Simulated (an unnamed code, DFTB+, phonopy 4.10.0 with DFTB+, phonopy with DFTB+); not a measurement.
# Lithium (Im-3m): cheap methods against DFT phonons, part 3 of 3

What does a cheap method lose on the vibrations of Lithium (Im-3m)?

unnamed code; DFT LDA, scalar-relativistic, plane waves, PAW (first level; the others are named where they enter).

So far, highest frequency (cm⁻¹): step 6 (linear response in the unnamed code, LDA) 344; step 8 (from forces to phonons, DFTB+ GFN1-xTB) 205; step 12 (from forces to phonons, DFTB+ GFN1-xTB (own cell)) 82.9; step 15 (force constants by phonopy, DFTB+ GFN2-xTB) 296.

### Step 16. Side by side: unnamed-code LDA and DFTB+ GFN2-xTB

Modes are paired by rank here, not by symmetry.

Worked out from the results:

```yaml
root_mean_square_difference: 53.69 cm⁻¹
largest_difference: 117.5 cm⁻¹
root_mean_square_difference_on_the_path: 54.2 cm⁻¹
largest_difference_on_the_path: 166.8 cm⁻¹
```

The 12 of 21 modes that differ most. Frequencies side by side:

| q (reciprocal lattice) | mode | unnamed-code LDA (cm⁻¹) | DFTB+ GFN2-xTB (cm⁻¹) |
| --- | --- | --- | --- |
| 0 0 0.25 | 1 | 23.54 | -59.47 |
| 0 0 -0.5 | 1 | 24.61 | -92.89 |
| 0 0 -0.5 | 3 | 332.2 | 292.1 |
| 0 0.25 -0.5 | 1 | 127.5 | 84.75 |
| 0 0.25 -0.5 | 2 | 258.9 | 206.2 |
| 0.25 0.25 -0.5 | 2 | 291.4 | 249.4 |
| 0.25 -0.25 0.25 | 1 | 274 | 204.7 |
| 0.25 -0.25 0.25 | 2 | 274 | 204.7 |
| 0.25 -0.25 0.25 | 3 | 274 | 204.7 |
| -0.5 -0.5 -0.5 | 1 | 343.5 | 285.4 |
| -0.5 -0.5 -0.5 | 2 | 343.5 | 285.4 |
| -0.5 -0.5 -0.5 | 3 | 343.5 | 285.4 |

Lines: unnamed-code LDA. The phonon branches at the labelled points (cm⁻¹):

| point | branch 1 | branch 2 | branch 3 |
| --- | --- | --- | --- |
| Γ | 0 | 0 | 0 |
| H | 344 | 344 | 344 |
| N | 25 | 180 | 332 |
| Γ | 0 | 0 | 0 |
| P | 274 | 274 | 274 |
| H | 344 | 344 | 344 |
| P | 274 | 274 | 274 |
| N | 25 | 180 | 332 |

The same for DFTB+ GFN2-xTB:

| point | branch 1 | branch 2 | branch 3 |
| --- | --- | --- | --- |
| Γ | 0 | 0 | 0 |
| H | 285 | 285 | 285 |
| N | -93 | 219 | 292 |
| Γ | 0 | 0 | 0 |
| P | 205 | 205 | 205 |
| H | 285 | 285 | 285 |
| P | 205 | 205 | 205 |
| N | -93 | 219 | 292 |

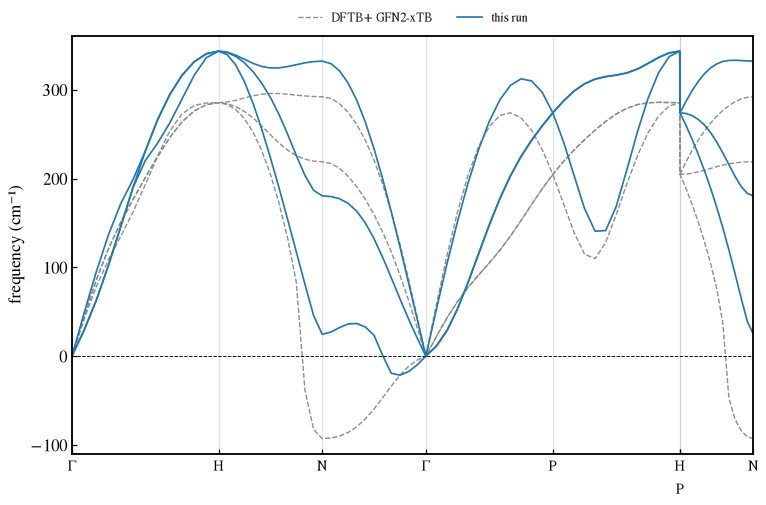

Phonon branches along the path; dashed: DFTB+ GFN2-xTB.

Differences on the mesh leave out the acoustic modes at Γ and count each listed wavevector once.

The largest difference on the solved modes is 117.5 cm⁻¹, 34 % of the first level's highest frequency, between 25 and 93i cm⁻¹ as paired by rank.

### Step 17. Displaced cells, DFTB+ IPEA1-xTB

Extended tight binding keeps a minimal basis and fitted matrix elements, to save cost against DFT; its parameters were fitted to molecules.

This step: IPEA1-xTB tight binding, periodic (DFTB+ 25.1).

The input, forces.py:

```python
import os
import numpy as np
from ase.io import read, write
from ase.units import Rydberg
from ase.calculators.dftb import Dftb
from glob import glob

def calculator(label):
    return Dftb(label=label, directory=label, kpts={'size': (4, 4, 4), 'gamma': True}, Hamiltonian_='xTB', Hamiltonian_Method='IPEA1-xTB', Hamiltonian_SCCTolerance=1e-8, Hamiltonian_MaxSCCIterations=200, Hamiltonian_Filling='Fermi { Temperature [K] = 1160 }', Hamiltonian_Mixer='Broyden { MixingParameter = 0.1 }')

forces = []
for name in sorted(glob('POSCAR-*')):
    atoms = read(name, format='vasp')
    atoms.calc = calculator(name.replace('POSCAR', 'disp'))
    forces.append(atoms.get_forces())
    print(name, 'energy', round(atoms.get_potential_energy(), 6), 'eV  largest force', round(float(abs(forces[-1]).max()), 5), 'eV/A', flush=True)
np.save('forces.npy', np.array(forces))
```

The input, POSCAR:

```
Li
 1.0000000000000000
     1.6817515248999999    1.6817515248999999    1.6817515248999999
    -1.6817515248999999    1.6817515248999999    1.6817515248999999
    -1.6817515248999999   -1.6817515248999999    1.6817515248999999
 Li 
   1
Direct
  0.0000000000000000  0.0000000000000000  0.0000000000000000
```

The input, displace.py:

```python
import phonopy
from phonopy.interface.calculator import read_crystal_structure, write_supercells_with_displacements
cell, info = read_crystal_structure('POSCAR', interface_mode='vasp')
ph = phonopy.Phonopy(cell, supercell_matrix=[4, 4, 4], primitive_matrix='P')
ph.generate_displacements(distance=0.03)
write_supercells_with_displacements('vasp', ph.supercell, ph.supercells_with_displacements)
ph.save('phonopy_disp.yaml')
print(len(ph.supercells_with_displacements), 'displaced supercells of', len(ph.supercell), 'atoms')
```

Command:

```console
python displace.py
OMP_NUM_THREADS=2 python forces.py
```

The log of the run:

```text
POSCAR-001 energy -561.873604 eV  largest force 0.00562 eV/A
```

The largest force component is 0.0056 eV/Å.

### Step 18. Force constants by phonopy, DFTB+ IPEA1-xTB

The input, phonons.py:

```python
import numpy as np
import phonopy

ph = phonopy.load('phonopy_disp.yaml', produce_fc=False, is_nac=False)
f = np.load('forces.npy')
ph.forces = f - f.mean(axis=1, keepdims=True)
ph.produce_force_constants()
ph.symmetrize_force_constants()
ph.run_mesh([4, 4, 4], is_gamma_center=True)
m = ph.get_mesh_dict()
for q, w, x in zip(m['qpoints'], m['weights'], m['frequencies']):
    print('q', np.round(q, 4), 'weight', w, 'THz', np.round(x, 3))
ph.run_mesh([15, 15, 15], is_gamma_center=True)
ph.run_thermal_properties(temperatures=[100, 300], cutoff_frequency=0.05)
for t, F, S, C in zip(*ph.thermal_properties.thermal_properties):
    print(f'T {t:.0f} K  F {F:.3f} kJ/mol  S {S:.3f} J/K/mol  Cv {C:.3f} J/K/mol')
```

Command:

```console
python phonons.py
```

The log of the run:

```text
<dir> DeprecationWarning: get_mesh_dict() is deprecated. Use the mesh property to access the Mesh result object; its qpoints, weights, frequencies, eigenvectors, and group_velocities attributes replace the dict keys.
  m = ph.get_mesh_dict()
q [0. 0. 0.] weight 1 THz [-0. -0.  0.]
q [0.25 0.   0.  ] weight 12 THz [-1.043  2.547  4.555]
q [-0.5  0.   0. ] weight 6 THz [-1.469  3.602  5.324]
q [0.5  0.25 0.  ] weight 24 THz [1.51  2.23  5.063]
q [0.25 0.25 0.25] weight 6 THz [3.197 3.197 4.73 ]
q [-0.5   0.25  0.25] weight 12 THz [3.163 3.52  4.646]
q [ 0.25 -0.25  0.25] weight 2 THz [2.303 2.303 2.303]
q [-0.5 -0.5 -0.5] weight 1 THz [3.616 3.616 3.616]
T 100 K  F 1.107 kJ/mol  S 16.121 J/K/mol  Cv 17.500 J/K/mol
T 300 K  F -4.647 kJ/mol  S 38.128 J/K/mol  Cv 21.430 J/K/mol
```

Worked out from the results:

```yaml
share_of_modes_beyond_3i_cm_minus1_on_the_dense_interpolated_mesh: 0.1068
lowest_frequency_on_the_path: -49.19 cm⁻¹
lowest_mode_on_the_q_mesh_acoustic_ones_at_the_zone_centre_apart: -48.99 cm⁻¹
```

Frequencies (cm⁻¹) at each irreducible wavevector; negative means imaginary. Frequencies by wavevector:

| q (fractions) | star | mode 1 | mode 2 | mode 3 |
| --- | --- | --- | --- | --- |
| 0 0 0 | 1 | 0 | 0 | 0 |
| 0.25 0 0 | 12 | -34.78 | 84.95 | 151.9 |
| -0.5 0 0 | 6 | -48.99 | 120.2 | 177.6 |
| 0.5 0.25 0 | 24 | 50.37 | 74.37 | 168.9 |
| 0.25 0.25 0.25 | 6 | 106.7 | 106.7 | 157.8 |
| -0.5 0.25 0.25 | 12 | 105.5 | 117.4 | 155 |
| 0.25 -0.25 0.25 | 2 | 76.8 | 76.8 | 76.8 |
| -0.5 -0.5 -0.5 | 1 | 120.6 | 120.6 | 120.6 |

Phonopy, no LO-TO term. Phonon branches along the path, in cm⁻¹:

| point | branch 1 | branch 2 | branch 3 |
| --- | --- | --- | --- |
| Γ | 0 | 0 | 0 |
| H | 121 | 121 | 121 |
| N | -49 | 120 | 178 |
| Γ | 0 | 0 | 0 |
| P | 77 | 77 | 77 |
| H | 121 | 121 | 121 |
| jump to P | 77 | 77 | 77 |
| N | -49 | 120 | 178 |

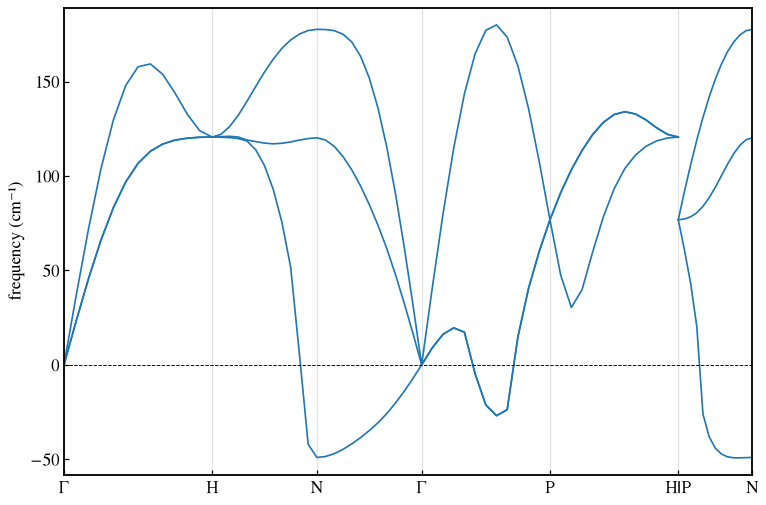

Phonon branches along the path.

The thermal lines of the log leave the imaginary modes out and are not taken as results.

The top of the spectrum, reached at another wavevector, goes from 344 cm⁻¹ in the first level to 180 cm⁻¹ in the same cell, which was relaxed with LDA and not with IPEA1-xTB. An imaginary mode of 49i cm⁻¹ appears.

### Step 19. Side by side: unnamed-code LDA and DFTB+ IPEA1-xTB

Modes are paired by rank here, not by symmetry.

Worked out from the results:

```
root-mean-square difference             : 150.8 cm⁻¹
largest difference                      : 222.9 cm⁻¹
root-mean-square difference on the path : 150.9 cm⁻¹
largest difference on the path          : 234.9 cm⁻¹
```

The 12 of 21 modes that differ most. Frequencies side by side:

| q (reciprocal lattice) | mode | unnamed-code LDA (cm⁻¹) | DFTB+ IPEA1-xTB (cm⁻¹) |
| --- | --- | --- | --- |
| 0 0 -0.5 | 3 | 332.2 | 177.6 |
| 0 0.25 -0.5 | 2 | 258.9 | 74.37 |
| 0 0.25 -0.5 | 3 | 311.1 | 168.9 |
| 0.25 0.25 0.25 | 2 | 230.7 | 106.7 |
| 0.25 0.25 -0.5 | 2 | 291.4 | 117.4 |
| 0.25 0.25 -0.5 | 3 | 324.5 | 155 |
| 0.25 -0.25 0.25 | 1 | 274 | 76.8 |
| 0.25 -0.25 0.25 | 2 | 274 | 76.8 |
| 0.25 -0.25 0.25 | 3 | 274 | 76.8 |
| -0.5 -0.5 -0.5 | 1 | 343.5 | 120.6 |
| -0.5 -0.5 -0.5 | 2 | 343.5 | 120.6 |
| -0.5 -0.5 -0.5 | 3 | 343.5 | 120.6 |

Lines: unnamed-code LDA. The phonon branches at the labelled points (cm⁻¹):

| point | branch 1 | branch 2 | branch 3 |
| --- | --- | --- | --- |
| Γ | 0 | 0 | 0 |
| H | 344 | 344 | 344 |
| N | 25 | 180 | 332 |
| Γ | 0 | 0 | 0 |
| P | 274 | 274 | 274 |
| H | 344 | 344 | 344 |
| P | 274 | 274 | 274 |
| N | 25 | 180 | 332 |

The same for DFTB+ IPEA1-xTB:

| point | branch 1 | branch 2 | branch 3 |
| --- | --- | --- | --- |
| Γ | 0 | 0 | 0 |
| H | 121 | 121 | 121 |
| N | -49 | 120 | 178 |
| Γ | 0 | 0 | 0 |
| P | 77 | 77 | 77 |
| H | 121 | 121 | 121 |
| P | 77 | 77 | 77 |
| N | -49 | 120 | 178 |

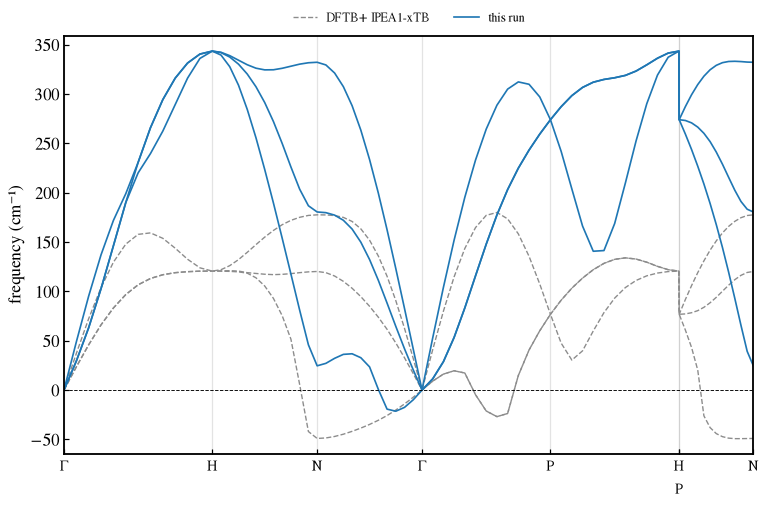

Phonon branches along the path; dashed: DFTB+ IPEA1-xTB.

Differences on the mesh leave out the acoustic modes at Γ and count each listed wavevector once.

The largest difference on the solved modes is 222.9 cm⁻¹, 65 % of the first level's highest frequency, between 344 and 121 cm⁻¹ as paired by rank.

### Step 20. The ladder

Results are set side by side.

No LO-TO term in any row. Ladder, by row:

| level | volume (Å³/atom) | highest (cm⁻¹) | mean of the real modes (cm⁻¹) | deepest imaginary point, path included (cm⁻¹; 0: none) | zero-point energy (eV/cell) | CPU time (s) |
| --- | --- | --- | --- | --- | --- | --- |
| unnamed-code LDA | 19.03 | 343.5 | 220.3 | -21.4 | – | 148.7 |
| DFTB+ GFN1-xTB | 19.03 | 205.4 | 130.6 | -49 | – | – |
| DFTB+ GFN1-xTB (own cell) | 35.56 | 82.9 | 47.4 | -35.1 | – | – |
| DFTB+ GFN2-xTB | 19.03 | 295.8 | 197.6 | -92.9 | – | – |
| DFTB+ IPEA1-xTB | 19.03 | 180.2 | 111.6 | -49.2 | – | – |

The highest mode spans 82.9 to 343.5 cm⁻¹ over the rows.

### Step 21. Results

| Quantity | Value |
| --- | --- |
| space group after relaxation | Im-3m |
| volume per atom | 19.0 Å³ |
| lowest mode on the q mesh (acoustic ones at the zone centre apart) (first level) | 23.5 cm⁻¹ |
| highest frequency, unnamed-code LDA | 343.5 cm⁻¹ |
| highest frequency, DFTB+ GFN1-xTB | 205.4 cm⁻¹ |
| highest frequency, DFTB+ GFN1-xTB (own cell) | 82.9 cm⁻¹ |
| highest frequency, DFTB+ GFN2-xTB | 295.8 cm⁻¹ |
| highest frequency, DFTB+ IPEA1-xTB | 180.2 cm⁻¹ |

In the first level's cell, DFTB+ GFN2-xTB misses unnamed-code LDA by 16 %, and DFTB+ IPEA1-xTB, the farthest, misses it by 44 % of its highest frequency (root mean square). Each in its own relaxed cell, DFTB+ GFN1-xTB misses unnamed-code LDA by 63 % of its highest frequency (root mean square). With unnamed-code LDA, Lithium is stable on the wavevectors solved, and its spectrum reaches 344 cm⁻¹. Imaginary modes count as negative numbers here; near zero a small change of the force constants moves a frequency far, so these shares overstate differences in soft modes and another measure could rank the levels otherwise. Where modes are paired by rank, a crossing of modes can hide larger changes than these shares show. Fitted and semiempirical models are trusted only near the systems that they were fitted to. These are harmonic frequencies at zero temperature: anharmonic shifts and linewidths and thermal expansion are left out. In a metal the frequencies hang on the k mesh and the smearing, most of all near Kohn anomalies.

[Host names and launcher messages were left out of these logs when they were recorded.]

[Logs are printed without paths, hosts, clocks, repeated set-up lines and the standing remarks that a program may print on its own settings, such as how far it seeks lower states.]

[Hosts, paths, dates, database ids (printed as entryN), source tags and the programs' standing remarks are cut or masked in the printed files.]
